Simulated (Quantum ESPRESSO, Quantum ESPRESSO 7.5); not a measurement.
## Ca(110): thickness series by an ASE script

Aim: how the work function and the surface energy of Ca(110) settle with the number of layers.

Main program and level: Quantum ESPRESSO 7.5; plane-wave DFT, PBE, GBRV ultrasoft pseudopotentials.

**Measured values to reproduce.**

For Ca (polycrystalline sample, no single face), “Anisotropic work function of elemental crystals” (2019, arxiv:1902.07811) quotes earlier work: work function, loosely compared (polycrystalline sample, no single face) 2.87 eV.

This is a report of a sequence of runs, with most program output left out.

## Step 1: Set-up

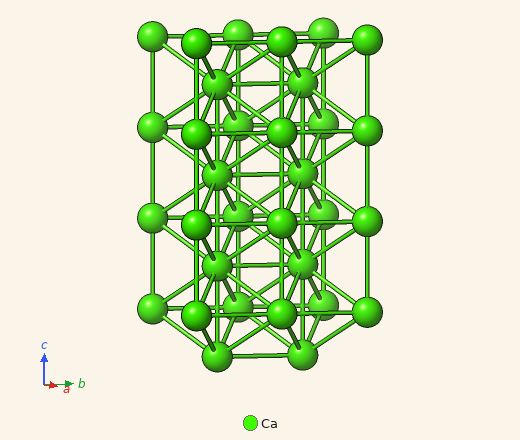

Start, viewed from the side, with the c axis up; calcium green. 1×2×1 cells are drawn. Some periodic images of atoms are drawn too.

The cell holds 8 atoms: 8 Ca. Its edges and angles: a = 5.580 Å, b = 3.946 Å, c = 28.810 Å, α = 90.0°, β = 90.0°, γ = 90.0°. It derives from Ca. Vacuum lies along c.

Coordinates:

```xyz
8
Lattice="5.5800 0.0000 0.0000 0.0000 3.9457 0.0000 0.0000 0.0000 28.8098" Properties=species:S:1:pos:R:3
Ca    2.7900    1.9728    7.5000
Ca    0.0000    0.0000    9.4728
Ca    2.7900    1.9728   11.4457
Ca    0.0000    0.0000   13.4185
Ca    2.7900    1.9728   15.3913
Ca    0.0000    0.0000   17.3641
Ca    2.7900    1.9728   19.3370
Ca    0.0000    0.0000   21.3098
```

## Step 2: Running the series

ASE writes the inputs, starts pw.x and reads the results. Under ESM bc1 the zero of energy of a symmetric slab is the vacuum, so the work function is minus the Fermi level.

Contents of run.py:

```python
import json
import numpy as np
from ase.build import fcc110
from ase.calculators.espresso import Espresso, EspressoProfile

profile = EspressoProfile(command='mpirun -n 4 pw.x -nk 4', pseudo_dir='../pseudo')
pseudopotentials = {'Ca': 'ca_pbe_v1.uspp.F.UPF'}
system = {'ecutwfc': 40, 'ecutrho': 200, 'occupations': 'smearing', 'smearing': 'mv', 'degauss': 0.02}


def calculator(name, kpts, **extra):
    data = dict(control=dict(tprnfor=True, verbosity='high', disk_io='none'),
                system=system | extra,
                electrons=dict(conv_thr=1e-07, mixing_beta=0.4, mixing_mode='local-TF',
                               electron_maxstep=100))
    return Espresso(profile=profile, directory=name, pseudopotentials=pseudopotentials, kpts=kpts, input_data=data)


def centre(atoms):
    z = atoms.positions[:, 2]
    atoms.positions[:, 2] -= (z.max() + z.min()) / 2  # ESM wants the slab about z = 0
    return atoms


rows = []
for n in [3, 4, 5, 6, 7, 8]:
    slab = centre(fcc110('Ca', size=(1, 1, n), a=5.58, vacuum=7.5, periodic=True))
    slab.set_initial_magnetic_moments([0.0] * n)
    slab.calc = calculator(f'n{n}', (6, 8, 1), assume_isolated='esm', esm_bc='bc1')
    energy = slab.get_potential_energy()
    work = -slab.calc.get_fermi_level()
    force = slab.get_forces()[-1, 2]
    rows.append([n, energy, work, force])
    print(f'{n} layers: E = {energy:.5f} eV, work function {work:.3f} eV, force on the top atom {force:+.3f} eV/A')

n, energy = np.array(rows)[:, :2].T
slope, offset = np.polyfit(n[1:], energy[1:], 1)
area = np.linalg.norm(np.cross(*slab.cell[:2]))
gamma = offset / (2 * area) * 16.0218
print(f'bulk energy from the slope {slope:.5f} eV an atom; unrelaxed surface energy {gamma:.3f} J/m^2')
json.dump(dict(rows=rows, slope=slope, gamma=gamma), open('result.json', 'w'))
```

Started as:

```bash
OMP_NUM_THREADS=1 python run.py
```

The job ended after 19 min (4 MPI ranks of Arm Neoverse V2, shared host; peak memory 1.9 GiB; 78 min of CPU time).

This step gave:

```
surface energy                     : 0.5301 J/m²
work function of the thickest slab : 2.792 eV
```

Work function against layers:

```csv
layers,work function (eV)
3.00,2.77
4.00,2.73
5.00,2.8
6.00,2.79
7.00,2.78
8.00,2.79
```

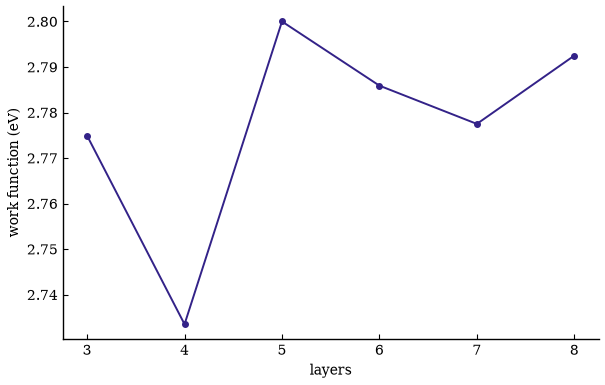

Work function, plotted against layers.

Table of force on the top atom along the normal by layers:

```csv
layers,force on the top atom along the normal (eV/Å)
3.00,-0.206
4.00,-0.143
5.00,-0.106
6.00,-0.126
7.00,-0.132
8.00,-0.119
```

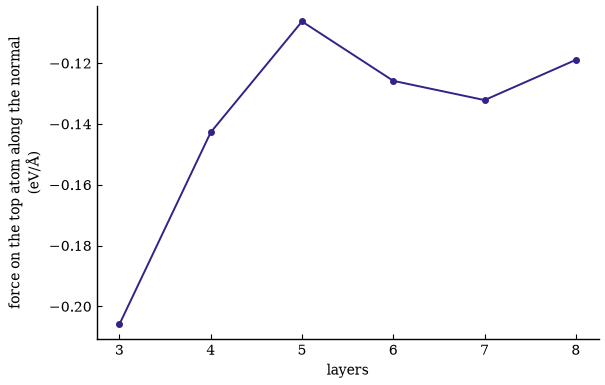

Force on the top atom along the normal, plotted against layers.

Table of energy less the bulk line's slope by layers:

```csv
layers,energy less the bulk line's slope (meV)
3.00,1466
4.00,1453
5.00,1457
6.00,1467
7.00,1453
8.00,1454
```

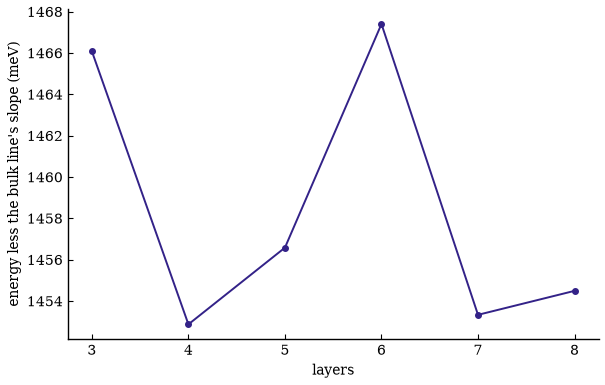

Energy less the bulk line's slope, plotted against layers.

## Step 3: The script: PBE, SSSP efficiency

Level of this step: plane-wave DFT, PBE, SSSP efficiency pseudopotentials (Quantum ESPRESSO 7.5).

run.py is the input of step 2 with these lines changed:

```diff
@@ -6,4 +6,4 @@
 profile = EspressoProfile(command='mpirun -n 4 pw.x -nk 4', pseudo_dir='../pseudo')
-pseudopotentials = {'Ca': 'ca_pbe_v1.uspp.F.UPF'}
-system = {'ecutwfc': 40, 'ecutrho': 200, 'occupations': 'smearing', 'smearing': 'mv', 'degauss': 0.02}
+pseudopotentials = {'Ca': 'Ca_pbe_v1.uspp.F.UPF'}
+system = {'ecutwfc': 45, 'ecutrho': 360, 'occupations': 'smearing', 'smearing': 'mv', 'degauss': 0.02}
```

Started as:

```bash
OMP_NUM_THREADS=1 python run.py
```

It took 25 min on 4 MPI ranks; peak memory 3 GiB.

This step gave:

* work function of the thickest slab: 2.791 eV

Table of work function by layers:

```
layers  work function (eV)
  3.00                2.77
  4.00                2.73
  5.00                 2.8
  6.00                2.79
  7.00                2.78
  8.00                2.79
```

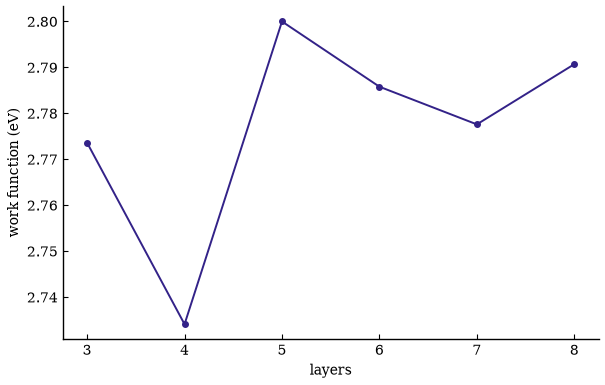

Work function, plotted against layers.

Table of force on the top atom along the normal by layers:

| layers | force on the top atom along the normal (eV/Å) |
| --- | --- |
| 3.00 | -0.208 |
| 4.00 | -0.144 |
| 5.00 | -0.114 |
| 6.00 | -0.124 |
| 7.00 | -0.135 |
| 8.00 | -0.120 |

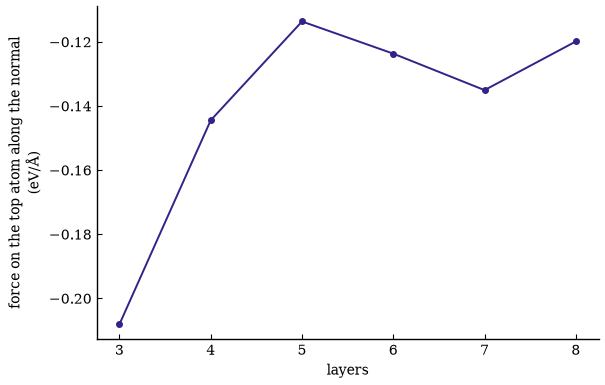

Force on the top atom along the normal against layers.

Table of energy less the bulk line's slope by layers:

```csv
layers,energy less the bulk line's slope (meV)
3.00,1466
4.00,1453
5.00,1457
6.00,1467
7.00,1453
8.00,1454
```

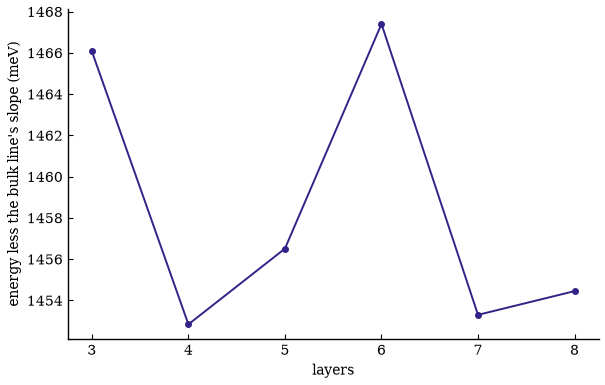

Energy less the bulk line's slope against layers.

## Step 4: Running the series, with ecutrho = 20

One more run, with a changed input.

Level of this step: plane-wave DFT, PBE, GBRV ultrasoft pseudopotentials (Quantum ESPRESSO 7.5).

run.py is the input of step 2 with these lines changed:

```diff
@@ -7,3 +7,3 @@
 pseudopotentials = {'Ca': 'ca_pbe_v1.uspp.F.UPF'}
-system = {'ecutwfc': 40, 'ecutrho': 200, 'occupations': 'smearing', 'smearing': 'mv', 'degauss': 0.02}
+system = {'ecutwfc': 40, 'ecutrho': 20, 'occupations': 'smearing', 'smearing': 'mv', 'degauss': 0.02}
 
@@ -14,3 +14,3 @@
                 electrons=dict(conv_thr=1e-07, mixing_beta=0.4, mixing_mode='local-TF',
-                               electron_maxstep=100))
+                               electron_maxstep=60))
     return Espresso(profile=profile, directory=name, pseudopotentials=pseudopotentials, kpts=kpts, input_data=data)
@@ -25,3 +25,3 @@
 rows = []
-for n in [3, 4, 5, 6, 7, 8]:
+for n in [3, 4, 5]:
     slab = centre(fcc110('Ca', size=(1, 1, n), a=5.58, vacuum=7.5, periodic=True))
```

Started as:

```bash
OMP_NUM_THREADS=1 python run.py
```

Run time: 2 s. Hardware: 4 MPI ranks; peak memory 0.33 GiB.

The input was rejected at the start.

The fault put into the input: a density cutoff under four times the waves' (ecutrho = 20).

ecutrho can't lie under ecutwfc; four times for norm-conserving files and more for ultrasoft ones is the rule.

## Step 5: The arithmetic

γ = (E_N − N e_bulk)/(2A). The excess of the thickest slab is 1.454 eV and A = 22.017 Å²: 1.454/(2 × 22.017) × 16.02 = 0.53 J/m² (1 eV/Å² = 16.02 J/m²); the fit's intercept gives 0.53.

## Step 6: Results

```
work function of the thickest slab, PBE, GBRV ultrasoft  : 2.79 eV
unrelaxed surface energy, PBE, GBRV ultrasoft            : 0.53 J/m²
work function of the thickest slab, PBE, SSSP efficiency : 2.79 eV
unrelaxed surface energy, PBE, SSSP efficiency           : 0.53 J/m²
```

In words: The thickest slab gives a work function of 2.79 eV and the series an unrelaxed surface energy of 0.53 J/m² (PBE, GBRV ultrasoft). The work function swings by 0.07 eV over 3 to 8 layers and by 0.02 eV over the last step; confined states crossing the Fermi level and the finite mesh both contribute. From 3 layers on it stays within 0.1 eV. The force on the top atom of the thickest slab points inwards (0.12 eV/Å). The slabs are cut from the bulk at the tabulated lattice constant and not relaxed; the surface energy comes from a straight line through the energies of all but the thinnest slab.

Comparison with the measured values:

| quantity | measured | PBE, GBRV | PBE, SSSP efficiency |
| --- | --- | --- | --- |
| work function, loosely compared (polycrystalline sample, no single face) (eV) | 2.87 | 2.79 (-0.08 eV) | 2.79 (-0.08 eV) |

Measured values from arxiv:1902.07811 (2019).

How well it matches: A polycrystal averages over faces, so this is a loose comparison.

[Logs are printed without paths, hosts, clocks, repeated set-up lines and the standing remarks that a program may print on its own settings, such as how far it seeks lower states.]

[Hosts, paths, dates, database ids (printed as entryN), source tags and the programs' standing remarks are cut or masked in the printed files.]

[Maps of the electrostatic potential energy from the unnamed code leave out the sawtooth potential of an applied field or a dipole correction, so their vacuum need not be flat; planar profiles and work functions include it.]
